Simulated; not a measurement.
# AlBO3 (R-3c): the host for defect calculations

Aim: the runs on the perfect crystal AlBO3 (R-3c) that a defect calculation needs first.

Program: an electronic-structure code. Level of theory: plane-wave PAW DFT, PBEsol; relaxation of the host's cell and atoms, in the first sound run; inputs show where later runs differ. Results are calculated unless marked as measured.

### 1. The structure

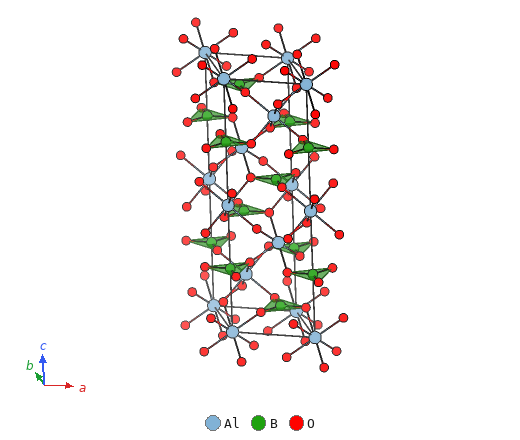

The starting structure, seen slightly off an axis (aluminium light blue, boron green, oxygen red). This picture shows the conventional cell, with its axes. Some periodic images of atoms are drawn too.

### 2. Host cell relaxation

Cell and atoms are relaxed together, until forces and stress fall under their thresholds.

Input file cell/input.yaml:

```yaml
crystal:
  lattice:
    - [2.2527389, 1.3006194, 4.6343053]
    - [-2.2527389, 1.3006194, 4.6343053]
    - [0.0, -2.6012388, 4.6343053]
  atoms:
    - { symbol: Al, position: [1.0, 1.0, 0.0] }
    - { symbol: Al, position: [0.5, 0.5, 0.5] }
    - { symbol: B, position: [0.25, 0.25, 0.25] }
    - { symbol: B, position: [0.75, 0.75, 0.75] }
    - { symbol: O, position: [0.25, 0.942096, 0.557904] }
    - { symbol: O, position: [0.942096, 0.557904, 0.25] }
    - { symbol: O, position: [0.442096, 0.75, 0.057904] }
    - { symbol: O, position: [0.75, 0.057904, 0.442096] }
    - { symbol: O, position: [0.057904, 0.442096, 0.75] }
    - { symbol: O, position: [0.557904, 0.25, 0.942096] }
basis:
  ecutwfc: 420
  xc_grid: 2
hamiltonian:
  xc: pbesol
kpoints:
  mp_grid: { grid: [7, 7, 7] }
scf:
  occupations: { method: fixed }
  max_iter: 100
relax:
  f_tol: 0.005
  max_steps: 60
  cell: {}
output:
  forces: true
  stress: true
checkpoint:
  write: "../cell.run"
  compress: false
  write_wavefunctions: false
  write_every: 100000
```

Run with:

```console
dft run input.yaml --threads 32 --pin off --max-ram 131891MiB --backend cpu --events-out ev --progress --plain --runs-dir out
```

Numbers of over 12 decimals in the logs are rounded to 6 here.

The log of the run:

```text
[... repeated set-up lines and file paths are left out, and long positions are rounded to six places ...]
Engine: dft, aarch64-unknown-linux-gnu
Pseudopotentials: kind: paw
Pseudopotential: Al, paw, valence charge 3, recommended cutoff 420 eV (normal), Al.paw
Pseudopotential: B, paw, valence charge 3, recommended cutoff 420 eV (normal), B.paw
Pseudopotential: O, paw, valence charge 6, recommended cutoff 420 eV (normal), O.paw
Functional definition: PBEsol
  exchange = pbesol_x
  correlation = pbesol_c
Crystal: 10 atoms, lattice volume = 81.470 Å³
Basis set: ecut = 420 eV, 1605 PW (Γ), exchange–correlation on 72×72×72 points (8 copies of the dense FFT grid, shifted against one another)
Bands: 34, of which v1, the nominal top of the filled ones, is band 24 counted from 1 (23 counted from 0)
Symmetry: 12 space group operations
Space group: R-3c (ITA 167), of the structure as read, at distance tolerance 4.3e-5 Å
k-points: 44 of 343
Non-local potential: Al, projectors of the file, l = 0: 2, l = 1: 2, l = 2: 1
Non-local potential: B, projectors of the file, l = 0: 2, l = 1: 2, l = 2: 1
Non-local potential: O, projectors of the file, l = 0: 2, l = 1: 2, l = 2: 1
PAW form: soft (Blöchl's): semilocal exchange-correlation on the pseudo side does not see the compensation charge
PAW frozen core: Al, regenerated for the run's functional, and the local potential with it (the file was generated under x = pbe(κ = 0.804, μ = 0.219515), c = pbe(β = 0.066725))
PAW frozen core: B, regenerated for the run's functional, and the local potential with it (the file was generated under x = pbe(κ = 0.804, μ = 0.219515), c = pbe(β = 0.066725))
PAW frozen core: O, regenerated for the run's functional, and the local potential with it (the file was generated under x = pbe(κ = 0.804, μ = 0.219515), c = pbe(β = 0.066725))
PAW one-centre angular grid: Al, 110 points (default); XC on 64 Gauss nodes
PAW one-centre angular grid: B, 110 points (default); XC on 64 Gauss nodes
PAW one-centre angular grid: O, 110 points (default); XC on 64 Gauss nodes
Initial density: superposition of atomic densities (neutral atoms: chi_scale 0, normalization atom), corrected by the library's trained network
Initial wavefunctions: pseudopotential atomic-orbital guess
Functional: x = pbesol(κ = 0.804, μ = 0.123457), c = pbesol(β = 0.046)
SCF iter   1: F=—  HF=-4731.999620 eV  |Δ(HF+E_count)|=         —  Δρ=1.45e-2  dr2=1.26e-1  Hψ=5721
preconditioner: auto → Resta (q_TF=auto, 2.498 Å⁻¹)  ε∞=3.7  [insulator: Δε(μ)=5.595 eV  Ē_g=17.441 eV  n_scr=20 (ndim 8)  ℏωp=28.5 eV  f_vac=0.000  ε∞_Penn≈3.7]
SCF iter   2: F=—  HF=-4731.962672 eV  |Δ(HF+E_count)|=   3.69e-2  Δρ=2.11e-3  dr2=2.78e-3  Hψ=2739
SCF iter   3: F=—  HF=-4731.962540 eV  |Δ(HF+E_count)|=   1.32e-4  Δρ=1.09e-3  dr2=7.06e-4  Hψ=1993
automatic band count: iteration 3 solves 33 bands in place of 34: the levels show a gap, and the empty bands left out lie too high to hold charge; the band table lists the bands solved (type scf.n_extra_bands for more)
SCF iter   4: F=—  HF=-4731.962564 eV  |Δ(HF+E_count)|=   2.40e-5  Δρ=1.55e-4  dr2=8.21e-6  Hψ=2198
SCF iter   5: F=—  HF=-4731.962585 eV  |Δ(HF+E_count)|=   2.10e-5  Δρ=2.23e-5  dr2=2.66e-7  Hψ=2188
SCF iter   6: F=-4731.962585 eV  HF=-4731.962585 eV  |Δ(HF+E_count)|=   7.68e-8  Δρ=3.54e-6  dr2=8.33e-9  Hψ=4593
SCF 1 converged in 6 iterations: F = -4731.962585 eV  dr2 = 8.33e-9
  greatest PAW one-centre occupation: 0.859 electrons in one spin orbital (limit 2), on the O atom at site 9 (counted from 0), in its partial waves of l = 0
relax step   1: F+E_penalty+E_count = -4731.96258501 eV  Δ(F+E_penalty+E_count) = +0.000e0 eV  max|allowed force component| = 4.750e-2 eV/Å  Δτ_max = 0.0000 Å  P = -5.237 GPa  Ω = 81.470 Å³  (6 SCF iters, dr2 threshold 1.00e-7 eV, accepted)
[... the SCF cycles and remarks between the steps are left out from here to the last step ...]
relax step   2: F+E_penalty+E_count = -4731.99393372 eV  Δ(F+E_penalty+E_count) = -3.135e-2 eV  max|allowed force component| = 2.784e-2 eV/Å  Δτ_max = 0.0003 Å  P = -2.404 GPa  Ω = 80.369 Å³  energy of the carried Pulay correction = +6.815e-3 eV  (5 SCF iters, dr2 threshold 1.00e-6 eV, accepted)
relax step   3: F+E_penalty+E_count = -4732.00652757 eV  Δ(F+E_penalty+E_count) = -1.259e-2 eV  max|allowed force component| = 2.271e-2 eV/Å  Δτ_max = 0.0039 Å  P = +0.247 GPa  Ω = 79.473 Å³  energy of the carried Pulay correction = +1.243e-2 eV  (5 SCF iters, dr2 threshold 1.00e-6 eV, accepted)
relax step   4: F+E_penalty+E_count = -4732.00641364 eV  Δ(F+E_penalty+E_count) = +1.139e-4 eV  max|allowed force component| = 3.714e-3 eV/Å  Δτ_max = 0.0001 Å  P = +0.015 GPa  Ω = 79.511 Å³  energy of the carried Pulay correction = +1.219e-2 eV  (4 SCF iters, dr2 threshold 4.52e-7 eV, accepted)
relax step   5: F+E_penalty+E_count = -4731.99584212 eV  Δ(F+E_penalty+E_count) = +1.057e-2 eV  max|allowed force component| = 3.140e-3 eV/Å  Δτ_max = 0.0000 Å  P = -0.228 GPa  Ω = 79.511 Å³  stress off target by 2.43e-1 GPa  SCF on the basis re-selected at this cell (its energy is not comparable with the rows above)  (5 SCF iters)
relax step   6: F+E_penalty+E_count = -4731.99644653 eV  Δ(F+E_penalty+E_count) = -6.044e-4 eV  max|allowed force component| = 1.091e-3 eV/Å  Δτ_max = 0.0003 Å  P = +0.007 GPa  Ω = 79.425 Å³  energy of the carried Pulay correction = +5.421e-4 eV  (4 SCF iters, dr2 threshold 1.48e-7 eV, accepted)
iter 1 solved again at ethr=3.42e-8 eV; its pass at ethr=3.10e-3 eV (dr2=1.64e-5 eV) is discarded
SCF iter   1: F=—  HF=-4731.995907 eV  |Δ(HF+E_count)|=         —  Δρ=1.21e-5  dr2=2.58e-8  Hψ=9717
SCF iter   2: F=—  HF=-4731.995921 eV  |Δ(HF+E_count)|=   1.36e-5  Δρ=5.98e-6  dr2=8.75e-9  Hψ=2311
SCF iter   3: F=—  HF=-4731.995921 eV  |Δ(HF+E_count)|=   7.64e-9  Δρ=1.84e-6  dr2=1.38e-9  Hψ=2385
SCF iter   4: F=-4731.995921 eV  HF=-4731.995921 eV  |Δ(HF+E_count)|=  1.97e-10  Δρ=3.46e-7  dr2=8.73e-11  Hψ=5755
SCF 7 converged in 4 iterations: F = -4731.995921 eV  dr2 = 8.73e-11
relax step   7: F+E_penalty+E_count = -4731.99592066 eV  Δ(F+E_penalty+E_count) = +5.259e-4 eV  max|allowed force component| = 1.053e-3 eV/Å  Δτ_max = 0.0000 Å  P = +0.001 GPa  Ω = 79.425 Å³  stress off target by 2.65e-3 GPa  SCF on the basis re-selected at this cell (its energy is not comparable with the rows above)  (4 SCF iters)
basis re-selected at this cell: Δ(F+E_penalty+E_count) = +5.259e-4 eV, ΔP = -0.006 GPa vs the last step (what re-selecting the basis moved, of the pressure what is left beyond the Pulay correction that the steps carried, after the strain that the cell walked [...]
SCF converged after 4 iterations
Free energy (F): -4731.995921 eV
Harris-Foulkes:  -4731.995921 eV  (|F-HF|=3.64e-12)
Internal energy: -4731.995921 eV  (E = F + TS)
E sigma→0 (E₀):  -4731.995921 eV
Fermi energy:    7.190773 eV
--- Per-component energies (eV) ---
  E_band       = -4.325589
  E_kinetic    = 1217.396511
  E_local      = -2068.074320  (includes V_loc(G=0)·N_el)
  E_nonlocal   = 332.588623
  E_hartree    = 723.688314
  E_xc         = -583.801170
  E_vxc        = -700.966498  (∫ρ·V_xc dr)
  E_paw        = -1979.377884  (= ΣΔE_a)
  E_vpaw       = -232.661848  (= ΣTr[D̂ρ^β])
  E_aug_tail   = 0.015296  (compensation charges beyond the density's cutoff)
  E_ewald      = -2374.710717
  E_core_change = 0.279427  (= ΣΔE_core)
  E_smearing   = -0.000000  (= −TS)
  E_closure    = 0.000000  (closes the sum)
  Σ components = -4731.995921   (vs F -4731.995921, Δ=0.00e0)
--- Forces (eV/Å), atoms counted from 1 ---
  atom   1  Al    -0.00000000     0.00000000     0.00000000
  atom   2  Al     0.00000000    -0.00000000     0.00000000
  atom   3  B      0.00000000     0.00000000     0.00000000
  atom   4  B     -0.00000000    -0.00000000    -0.00000000
  atom   5  O      0.00052668    -0.00091223     0.00000000
  atom   6  O     -0.00105335     0.00000000     0.00000000
  [... 4 more lines of this table ...]
  max |Σ_I F_I| component: 6.94e-18 eV/Å
--- Stress (GPa, compression-positive) ---
       -0.000004      -0.000000      -0.000000
       -0.000000      -0.000004      -0.000000
       -0.000000      -0.000000       0.002651
  P = ⅓ Tr σ = 0.0009 GPa (0.009 kbar)
--- Relaxed structure (5 steps of the walk, 5 accepted, 2 SCFs on fresh bases) ---
  F+E_penalty+E_count = -4731.99592066 eV   max|allowed force component| = 1.053e-3 eV/Å   (the final SCF, on the basis selected at the relaxed cell)
  cell:  # Å, volume = 79.4253 Å³
    - [2.237652, 1.291909, 4.579133]
    - [-2.237652, 1.291909, 4.579133]
    - [0, -2.583818, 4.579133]
  atoms:
    - { symbol: Al, position: [1.000000, 1.000000, 1.1102230246251565e-16] }
    - { symbol: Al, position: [0.500000, 0.500000, 0.500000] }
    - { symbol: B, position: [0.250000, 0.250000, 0.250000] }
    - { symbol: B, position: [0.750000, 0.750000, 0.750000] }
    - { symbol: O, position: [0.250000, 0.941263, 0.558737] }
    - { symbol: O, position: [0.941263, 0.558737, 0.25] }
  [... 4 more lines of this table ...]
```

Run time: 2.2 s. Hardware: 32 threads of Arm Neoverse V2, shared host; peak memory 0.7 GiB; 46 s of CPU time.

The steps of the relaxation:

| step | energy less that of the first step (eV) | largest force component (eV/Å) | pressure (GPa) | volume (Å³) |
| --- | --- | --- | --- | --- |
| 1 | 0.0000 | 0.0475 | -5.24 | 81.47 |
| 2 | -0.0313 | 0.0278 | -2.40 | 80.37 |
| 3 | -0.0439 | 0.0227 | 0.25 | 79.47 |
| 4 | -0.0438 | 0.0037 | 0.02 | 79.51 |
| 5 | -0.0333 | 0.0031 | -0.23 | 79.51 |
| 6 | -0.0339 | 0.0011 | 0.01 | 79.43 |
| 7* | -0.0333 | 0.0011 | 0.00 | 79.43 |

Relaxation steps marked * repeat the geometry before them on a plane-wave basis chosen anew for their cell, so energy and pressure can jump there. The log counts 2 steps on a newly chosen plane-wave basis, not all of them marked here; energy and pressure can jump at such steps.

Forces are held to the 12 operations that the run works with; a distortion that breaks them can't arise in this run.

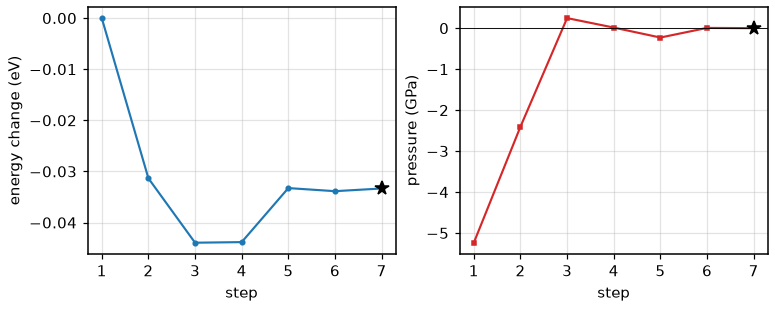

Energy and pressure along the relaxation. Stars mark steps on a basis chosen anew.

| conventional cell, symmetrised | before | after | change |
| --- | --- | --- | --- |
| a (Å) | 4.505 | 4.475 | -0.7 % |
| b (Å) | 4.505 | 4.475 | -0.7 % |
| c (Å) | 13.903 | 13.737 | -1.2 % |
| volume (Å³/atom) | 8.15 | 7.94 | -2.5 % |

This step gave:

```yaml
pressure: 8.81e-4 GPa
```

The relaxation ends with a largest force component of 0.0011 eV/Å and a pressure of 0.00 GPa.

### 3. Dielectric tensors of the host

The response to a uniform electric field gives the electronic dielectric tensor.

This step: plane-wave PAW DFPT, PBEsol; dielectric tensors, Born charges and zone-centre modes of the host.

Input file eps/input.yaml:

```yaml
crystal:
  lattice:
    - [2.2376521246, 1.2919090565, 4.5791325286]
    - [-2.2376521246, 1.2919090565, 4.5791325286]
    - [0.0, -2.5838181129, 4.5791325286]
  atoms:
    - { symbol: Al, position: [1.0, 1.0, 0.0] }
    - { symbol: Al, position: [0.5, 0.5, 0.5] }
    - { symbol: B, position: [0.25, 0.25, 0.25] }
    - { symbol: B, position: [0.75, 0.75, 0.75] }
    - { symbol: O, position: [0.25, 0.9412632629, 0.5587367371] }
    - { symbol: O, position: [0.9412632629, 0.5587367371, 0.25] }
    - { symbol: O, position: [0.4412632629, 0.75, 0.0587367371] }
    - { symbol: O, position: [0.75, 0.0587367371, 0.4412632629] }
    - { symbol: O, position: [0.0587367371, 0.4412632629, 0.75] }
    - { symbol: O, position: [0.5587367371, 0.25, 0.9412632629] }
basis:
  ecutwfc: 420
hamiltonian:
  xc: pbesol
kpoints:
  mp_grid: { grid: [7, 7, 7] }
scf:
  occupations: { method: fixed }
  max_iter: 100
phonons:
  method: dfpt
  dielectric: true
  rigid_motions: translations
```

The log of the run:

```text
[...]
Crystal: 10 atoms, lattice volume = 79.425 Å³
Basis set: ecut = 420 eV, 1563 PW (Γ), exchange–correlation on 72×72×72 points (8 copies of the dense FFT grid, shifted against one another)
Bands: 34, of which v1, the nominal top of the filled ones, is band 24 counted from 1 (23 counted from 0)
Symmetry: 12 space group operations
k-points: 172 of 343 (irreducible under 1 space group operation, time reversal used)
[...]
SCF iter   1: F=—  HF=-4732.033270 eV  |Δ(HF+E_count)|=         —  Δρ=1.47e-2  dr2=1.25e-1  Hψ=22379
[...]
SCF iter   8: F=-4731.995921 eV  HF=-4731.995921 eV  |Δ(HF+E_count)|=  5.46e-12  Δρ=1.19e-7  dr2=6.89e-12  Hψ=38811
SCF 1 converged in 8 iterations: F = -4731.995921 eV  dr2 = 6.89e-12
[...]
NSCF: frozen V_eff on 13 k-points
DFPT response loops at Γ: preconditioner auto → none (the input reference at scf.mixing.eps_inf says where Resta's filter doesn't serve); β = 0.50; Broyden in place of MSR1
SCF converged after 8 iterations
Free energy (F): -4731.995921 eV
[...]
Internal energy: -4731.995921 eV  (E = F + TS)
E sigma→0 (E₀):  -4731.995921 eV
Fermi energy:    7.190774 eV
[...]
--- Band table (eV; the first three rows and the last of 172) ---
[...]
--- Phonons (Γ-DFPT): 6 representative perturbations + reference, on 172 of 343 k-points (Σ response iterations 21) ---
  k mesh reduced under 1 symmetry operation, with k and −k counted as one. Each operation leaves every solved perturbation unchanged. A smaller set is not considered because the run solves the response to a homogeneous field
  ASR residual: 7.530e-5 → 0.000e0 eV/Å²; symmetrization residual: 9.807e-5 eV/Å²
  ASR residual per site (eV/Å²): 1.02e-5 1.02e-5 1.65e-5 1.65e-5 7.29e-5 7.53e-5 7.29e-5 7.29e-5 7.53e-5 7.29e-5
  Γ frequencies (cm⁻¹): 0.00 0.00 0.00 312.03 312.03 320.10 320.10 352.33 395.35 395.35 429.16 434.32 434.32 466.92 466.92 487.37 493.14 520.20 661.91 665.91 665.91 699.59 699.59 722.00 914.42 939.34 1243.70 1243.70 1249.98 1249.98
  ε∞ (high-frequency dielectric tensor):
        3.353654     0.000000    -0.000000
        0.000000     3.353654    -0.000000
        0.000000    -0.000000     3.064268
  ε⁰ (static dielectric tensor: ions relaxed, cell fixed):
        8.634704     0.000000     0.000000
        0.000000     8.634704    -0.000000
        0.000000    -0.000000     8.508549
  ε⁰ − ε∞ (ionic part):
        5.281050     0.000000     0.000000
        0.000000     5.281050     0.000000
        0.000000     0.000000     5.444281
  softest optical mode at Γ: 312.03 cm⁻¹; the repairs (sum rule, projections) moved no ω² at Γ by more than (8.68 cm⁻¹)²
  Born effective charges Z* (e; rows j = field, columns β = displacement):
    site 0:
         3.22045   -0.23663    0.00000
         0.23663    3.22045   -0.00000
        -0.00000   -0.00000    3.09733
    site 1:
         3.22045    0.23663   -0.00000
        -0.23663    3.22045   -0.00000
         0.00000   -0.00000    3.09733
    site 2:
         2.74602    0.00000    0.00000
        -0.00000    2.74602   -0.00000
         0.00000   -0.00000    1.30517
    site 3:
         2.74602   -0.00000    0.00000
        -0.00000    2.74602   -0.00000
        -0.00000   -0.00000    1.30517
    site 4:
        -1.79899    0.32880    0.25436
         0.32880   -2.17866    0.14685
         0.20362    0.11756   -1.46750
    site 5:
        -2.36849    0.00000    0.00000
        -0.00000   -1.60916   -0.29371
         0.00000   -0.23513   -1.46750
    site 6:
        -1.79899   -0.32880   -0.25436
        -0.32880   -2.17866    0.14685
        -0.20362    0.11756   -1.46750
    site 7:
        -1.79899    0.32880    0.25436
         0.32880   -2.17866    0.14685
         0.20362    0.11756   -1.46750
    site 8:
        -2.36849    0.00000    0.00000
        -0.00000   -1.60916   -0.29371
         0.00000   -0.23513   -1.46750
    site 9:
        -1.79899   -0.32880   -0.25436
        -0.32880   -2.17866    0.14685
        -0.20362    0.11756   -1.46750
  Z* charge neutrality: 8.630e-5 e pre-enforcement
  k-mesh period / interband length: 31.3 Å / 1.12 Å = 27.96 at k = (0.0000, 0.0000, 0.0000), direct gap 6.048 eV — 14 or more, which is no proof of convergence
  optical modes at Γ without the LO–TO term, one row a degenerate level:
      ω (cm⁻¹)  modes    IR ((D/Å)²/amu)
        312.03      2             0.0000
[...]
optical modes at Γ + LO–TO along q̂ = [1.0000, 0.0000, 0.0000]:
      ω (cm⁻¹)  modes    IR ((D/Å)²/amu)
[...]
optical modes at Γ + LO–TO along q̂ = [0.0000, 1.0000, 0.0000]:
      ω (cm⁻¹)  modes    IR ((D/Å)²/amu)
[...]
optical modes at Γ + LO–TO along q̂ = [0.0000, 0.0000, 1.0000]:
      ω (cm⁻¹)  modes    IR ((D/Å)²/amu)
[...]
466.92      2            56.2171
        493.14      1             0.0000
        504.34      1             1.6186
        520.20      1             0.0000
        665.91      2             0.0000
        699.59      2             7.4858
        722.00      1             0.0000
        852.18      1            38.5289
        914.42      1             0.0000
        939.34      1             0.0000
       1243.70      2           102.4627
       1249.98      2             0.0000
```

Wall time 21 s (32 threads); peak memory 2 GiB; 7.9 min of CPU time.

Reading the cycles: dr2 is the Hartree energy of the density residual (eV), the measure of convergence; HF is the Harris–Foulkes estimate of the energy, which meets the free energy F at convergence.

Electronic dielectric tensor:

```
3.35 0.00 0.00
0.00 3.35 0.00
0.00 0.00 3.06
```

Static dielectric tensor:

```
8.63 0.00 0.00
0.00 8.63 0.00
0.00 0.00 8.51
```

The principal values of the electronic dielectric tensor are 3.06, 3.35 and 3.35. The principal values of the static dielectric tensor are 8.51, 8.63 and 8.63.

[end of part 1 of 2]

[Logs are printed without paths, hosts, clocks, repeated set-up lines and the standing remarks that a program may print on its own settings, such as how far it seeks lower states.]

[Hosts, paths, dates, database ids (printed as entryN), source tags and the programs' standing remarks are cut or masked in the printed files.]

[Runs of the host that timed out are not shown.]

[For some hosts the program warned that the k-mesh of the response run may be too coarse for force constants and the static dielectric constant; such warnings are not always shown.]
